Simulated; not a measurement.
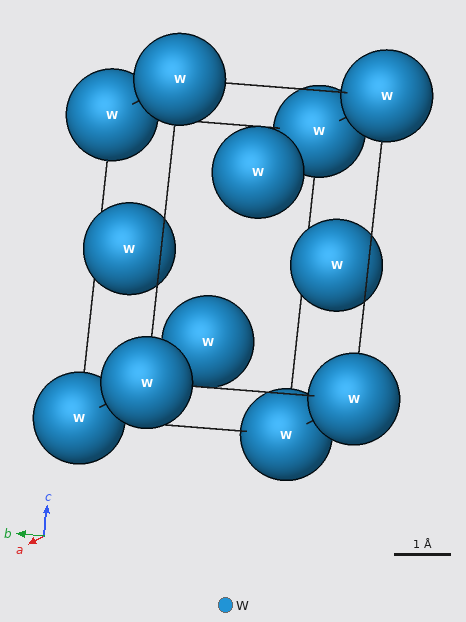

Figure 1. The input geometry (spheres-only view of the reduced cell, seen at an oblique angle).

# Run report: W, single-point calculation

- system: W (4 atoms in the cell)
- method: DFT, PBE, plane waves, PAW, Ueff = 6 eV on W d, no spin polarisation

The structure derives from a Materials Project entry.

### The program's output
```
W: projections on atomic orbitals take those of the free atom [Kr 4d10 4f14] 5s2 5p6 5d4 6s2, of charge +0.00 (hamiltonian.pseudopotentials.projection_atoms); the dataset's partial waves leave at most 6.5e-5 of an orbital's norm unspanned inside its sphere
Engine: dft, x86_64-unknown-linux-gnu
Pseudopotentials: kind: paw
Pseudopotential: W, paw, valence charge 14, recommended cutoff 420 eV (normal), W.paw
Functional definition: PBE
  parameter kappa = 0.804
  parameter beta = 0.06672455060314922
  exchange = pbe_x(kappa = kappa, mu = beta*pi^2/3)
  correlation = pbe_c(beta = beta)
Crystal: 4 atoms, lattice volume = 63.072 Å³
Basis set: ecut = 420 eV, 1229 PW (Γ), exchange–correlation on 90×90×40 points (8 copies of the dense FFT grid, shifted against one another)
Bands: 34, of which v1, the nominal top of the filled ones, is band 28 counted from 1 (27 counted from 0)
Symmetry: 8 space group operations
Space group: P-1 (ITA 2), of the structure as read, at distance tolerance 4.0e-5 Å
k-points: 380 of 756
Non-local potential: W, projectors of the file, l = 0: 3, l = 1: 2, l = 2: 2, l = 3: 1
PAW form: soft (Blöchl's): semilocal exchange-correlation on the pseudo side does not see the compensation charge
PAW one-centre angular grid: W, 590 points (default); XC on 64 Gauss nodes
Initial density: superposition of atomic densities (chi_scale 0.1, normalization cell)
Initial wavefunctions: pseudopotential atomic-orbital guess
Functional: x = pbe(κ = 0.804, μ = 0.2195149727645171), c = pbe(β = 0.06672455060314922)
SCF iter   1: F=—  HF=-41508.139637 eV  |F-HF|=—  |Δ(HF+E_count)|=         —  Δρ=6.69e-2  dr2=2.33e0  ethr=3.10e-3  ⟨swp⟩=4.9  Hψ=50009  notcnv=0
preconditioner: auto → Kerker (q_TF=auto, 2.675 Å⁻¹)  [metal: Δε(μ)=0.007 eV  Ē_g=5.455 eV  σ=0.100 eV  W_gap=0.04  n_scr=16 (ndim 8)  ℏωp=22.9 eV  f_vac=0.000  D(μ)=2.05/eV (n_scr^D=14)]
SCF iter   2: F=—  HF=-41508.826133 eV  |F-HF|=—  |Δ(HF+E_count)|=   6.86e-1  Δρ=4.00e-2  dr2=6.91e-1  ethr=3.10e-3  ⟨swp⟩=2.9  Hψ=24790  notcnv=0  defer=422
SCF iter   3: F=—  HF=-41509.493963 eV  |F-HF|=—  |Δ(HF+E_count)|=   6.68e-1  Δρ=9.82e-3  dr2=2.66e-2  ethr=1.23e-3  ⟨swp⟩=3.8  Hψ=26411  notcnv=0  defer=412
SCF iter   4: F=—  HF=-41509.542141 eV  |F-HF|=—  |Δ(HF+E_count)|=   4.82e-2  Δρ=2.65e-3  dr2=2.17e-3  ethr=4.75e-5  ⟨swp⟩=2.3  Hψ=20791  notcnv=0  defer=335
SCF iter   5: F=—  HF=-41509.545721 eV  |F-HF|=—  |Δ(HF+E_count)|=   3.58e-3  Δρ=7.88e-4  dr2=1.47e-4  ethr=3.87e-6  ⟨swp⟩=2.0  Hψ=16850  notcnv=0  defer=331
SCF iter   6: F=—  HF=-41509.546087 eV  |F-HF|=—  |Δ(HF+E_count)|=   3.65e-4  Δρ=2.68e-4  dr2=2.22e-5  ethr=2.63e-7  ⟨swp⟩=2.1  Hψ=16875  notcnv=0  defer=331
SCF iter   7: F=—  HF=-41509.546121 eV  |F-HF|=—  |Δ(HF+E_count)|=   3.42e-5  Δρ=6.39e-5  dr2=1.68e-6  ethr=3.97e-8  ⟨swp⟩=2.1  Hψ=23226  notcnv=0  defer=331
SCF iter   8: F=—  HF=-41509.546122 eV  |F-HF|=—  |Δ(HF+E_count)|=   1.36e-6  Δρ=1.78e-5  dr2=6.33e-8  ethr=1.79e-10  ⟨swp⟩=8.1  Hψ=62296  notcnv=0
SCF iter   9: F=-41509.546123 eV  HF=-41509.546123 eV  |F-HF|=2.84e-8  |Δ(HF+E_count)|=   3.47e-7  Δρ=8.40e-6  dr2=1.67e-8  ethr=1.13e-10  ⟨swp⟩=4.7  Hψ=41023  notcnv=0
SCF 1 converged in 9 iterations: F = -41509.546123 eV  dr2 = 1.67e-8
  greatest PAW one-centre occupation: 1.000 electrons in one spin orbital (limit 2), on the W atom at site 3 (counted from 0), in its partial waves of l = 0
```

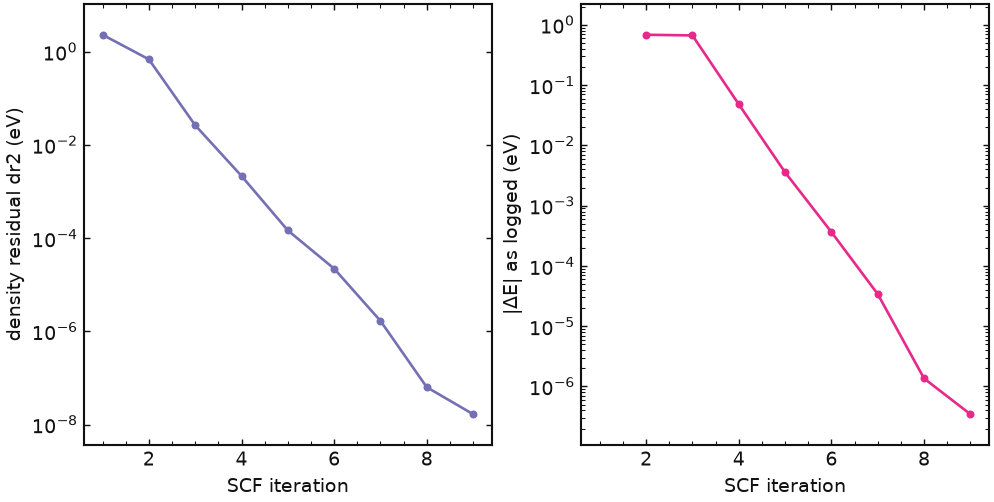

Figure 2. Convergence of the self-consistent field: density residual dr2 and size of the energy change against the SCF iteration. The residual falls at every step.

```
SCF converged after 9 iterations
Free energy (F): -41509.546123 eV
Harris-Foulkes:  -41509.546123 eV  (|F-HF|=2.84e-8)
Internal energy: -41509.536907 eV  (E = F + TS)
E sigma→0 (E₀):  -41509.541515 eV
Entropy (-TS):   -0.009215 eV (-2.304 meV/atom)
Fermi energy:    22.615515 eV
--- Per-component energies (eV) ---
  E_band       = -317.248902
  E_kinetic    = 1806.536601
  E_local      = -2391.140049  (includes V_loc(G=0)·N_el)
  E_nonlocal   = 2.220652
  E_hartree    = 863.475807
  E_xc         = -1069.657586
  E_vxc        = -957.592781  (∫ρ·V_xc dr)
  E_hubbard    = 28.121484  (on-site DFT+U / exact-exchange correction)
  E_vhub       = -3.814754  (the Hubbard potential's part of the band-sum identity)
  E_paw        = -34250.480328  (= ΣΔE_a)
  E_vpaw       = -500.408366  (= ΣTr[D̂ρ^β])
  E_aug_tail   = -0.000241  (compensation charges beyond the density's cutoff)
  E_ewald      = -6498.613248
  E_smearing   = -0.009215  (= −TS)
  E_closure    = 0.000000  (closes the sum)
  Σ components = -41509.546123   (vs F -41509.546123, Δ=0.00e0)
--- Forces (eV/Å), atoms counted from 1 ---
  atom   1  W      0.00000000    -0.00000000     0.00000000
  atom   2  W      0.00000000     0.00000000     0.00000000
  atom   3  W     -0.00000000    -0.00000000     0.00000000
  atom   4  W      0.00000000     0.00000000     0.00000000
  max |Σ_I F_I| component: 1.56e-27 eV/Å
--- Stress (GPa, compression-positive) ---
       -1.371726       0.064592       0.127232
        0.064594      46.133216      -0.019089
        0.127232      -0.019091       5.990583
  P = ⅓ Tr σ = 16.9174 GPa (169.174 kbar)
--- Band table (eV; the first three rows and the last of 380) ---
  k-point 0: bands = ["-51.2519", "-51.1269", "-51.1269", "-51.1109", "-16.1564", "-15.9190", "-15.9190", "-15.4171", "-15.4171", "-15.3350", "-14.9800", "-14.9800", "-14.9580", "-14.8910", "-14.8770", "-14.7806", "13.1057", "16.4156", "17.7267", "17.7267", "17.8734", "19.4107", "19.4107", "19.7965", "20.2709", "20.2709", "21.6289", "22.0327", "24.0157", "24.2765", "24.8859", "24.8859", "25.7267", "25.7267"]
  k-point 1: bands = ["-51.2462", "-51.1265", "-51.1257", "-51.1104", "-16.1257", "-15.9593", "-15.8932", "-15.4126", "-15.3910", "-15.3375", "-14.9932", "-14.9836", "-14.9777", "-14.9300", "-14.9011", "-14.7956", "13.3153", "16.5510", "17.4750", "17.8050", "18.0211", "19.3051", "19.5347", "19.8131", "20.1416", "20.7334", "21.7226", "22.0249", "23.4186", "24.1162", "24.6740", "24.9404", "25.6304", "25.8893"]
  k-point 2: bands = ["-51.2293", "-51.1254", "-51.1241", "-51.1085", "-16.0396", "-15.9918", "-15.8844", "-15.3942", "-15.3549", "-15.3442", "-15.0386", "-15.0358", "-15.0116", "-14.9971", "-14.9705", "-14.8394", "13.9256", "16.9419", "17.2261", "17.8103", "18.4564", "19.2929", "19.4034", "19.8827", "20.5409", "21.0245", "22.0006", "22.0265", "22.2800", "23.6008", "24.4502", "24.9424", "25.1134", "26.0739"]
  k-point 379: bands = ["-51.1153", "-51.0946", "-51.0864", "-51.0837", "-16.0109", "-16.0038", "-15.9946", "-15.9570", "-15.5911", "-15.4968", "-15.4515", "-15.3381", "-15.1913", "-15.1292", "-15.1192", "-15.0319", "17.6826", "18.0123", "18.0372", "18.2757", "19.5190", "19.7885", "20.1019", "20.1333", "20.6997", "20.9926", "21.1087", "21.2053", "23.3736", "23.4656", "23.8279", "23.8802", "25.9926", "26.0808"]
Occupation matrices written to [file]
```

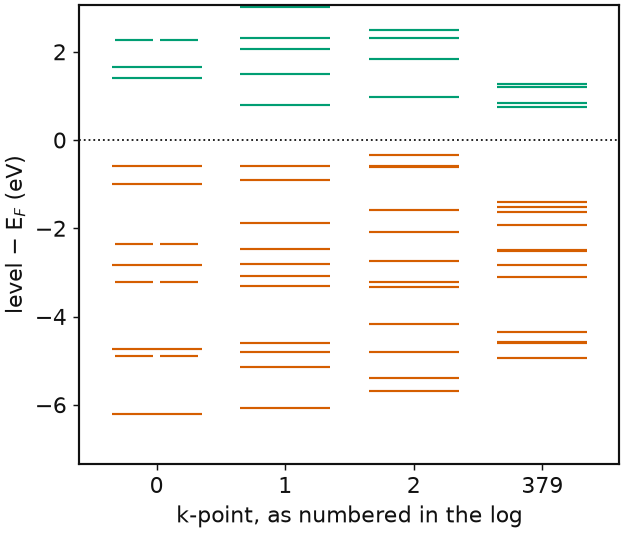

Figure 3. Kohn–Sham levels near the Fermi level (dotted) at the few k-points that the log prints; levels within 0.02 eV of each other stand side by side. The system is metallic on the full mesh.

This output came from the following input.

### Input
```yaml
crystal:
  lattice:
    - [6.699469147, -2.967e-07, -0.00129726]
    - [-3.3497348304, 5.8019101235, -0.0020049865]
    - [-1.675183459, 1.44973092, 1.6223081955]
  atoms:
    - { symbol: W, position: [0.25, 0.5, 0.0] }
    - { symbol: W, position: [0.0, 0.0, 0.0] }
    - { symbol: W, position: [0.75, 0.5, 0.0] }
    - { symbol: W, position: [0.5, 0.0, 0.0] }
basis:
  ecutwfc: 420
kpoints:
  mp_grid: { grid: [6, 6, 21] }
hamiltonian:
  xc: pbe
  hubbard: { sites: [{ species: W, l: d, u_eff: 6.0 }], double_counting: fll }
scf:
  occupations: { method: gaussian, width: 0.1 }
output:
  forces: true
  eigenvalues: true
  stress: true
```

Launch command:
```bash
dft run input.yaml --threads 8 --pin off --max-ram 20480MiB --backend cpu --events-out ev --progress --plain --runs-dir out
```

### Results in brief

| quantity | value |
| --- | --- |
| outcome | converged |
| space group (tolerance 0.01 Å) | Immm (71) |
| electrons treated | 56 |
| free energy | −41509.5461 eV |
| Fermi energy | 22.616 eV |
| gap on the k-point mesh | none (metallic) |
| pressure | 16.92 GPa |
| largest force (length of the vector) | under 0.001 eV/Å |
| hardware | 8 threads of AMD EPYC (Zen 3), 32 GiB of memory available, shared host |
| wall time | 7.7 s (CPU time 58 s) |
| peak memory | 1.5 GiB |

Settings chosen away from the usual ones: hamiltonian.hubbard set to {"sites": [{"species": "W", "l": "d", "u_eff": 6.0}], "double_counting": "fll"}. Spin–orbit coupling is left out, which matters for W.
